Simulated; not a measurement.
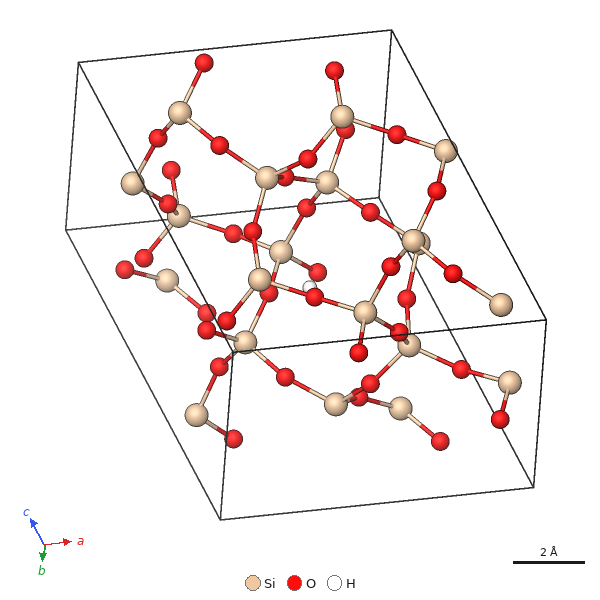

Shown here is a ball-and-stick view of the crystal, taken from a general direction. Thin lines show the supercell, with boundary atoms drawn in all their periodic places. The host is SiO₂, in a cell of 48 sites, and the cell is neutral.

Q: Identify the point defect.

A: An interstitial hydrogen atom. It has no bonds drawn to it.

Level of theory and settings: DFT PBE, scalar-relativistic, plane waves, PAW, wavefunction cutoff 420 eV, a 2×2×2 mesh of k-points, Gaussian smearing of 0.01 eV, collinear spins.

Q: Does a spin moment come with the defect?

A: Yes, a net moment of 1.0 μB per cell in this solution.

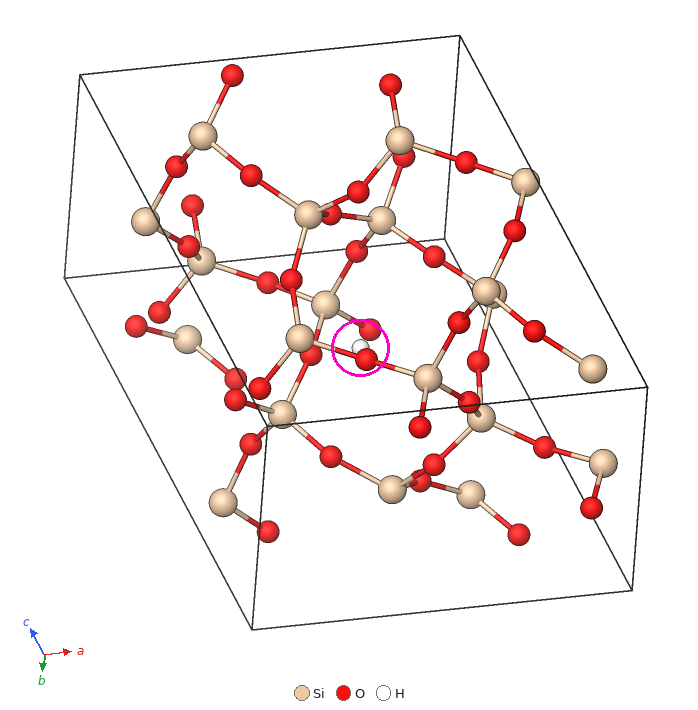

The same cell with a ring at the defect's site.

The atoms were relaxed in the host's cell with DFT PBE, scalar-relativistic, plane waves, PAW.

Timing: the PBE relaxation behind this (49 atoms in its input) took 5.1 min of wall time on 4 threads of Intel Xeon Platinum 8375C (Ice Lake), with a peak memory of 2.8 GiB. The machine was shared, so the time is rough. The program was a development build.
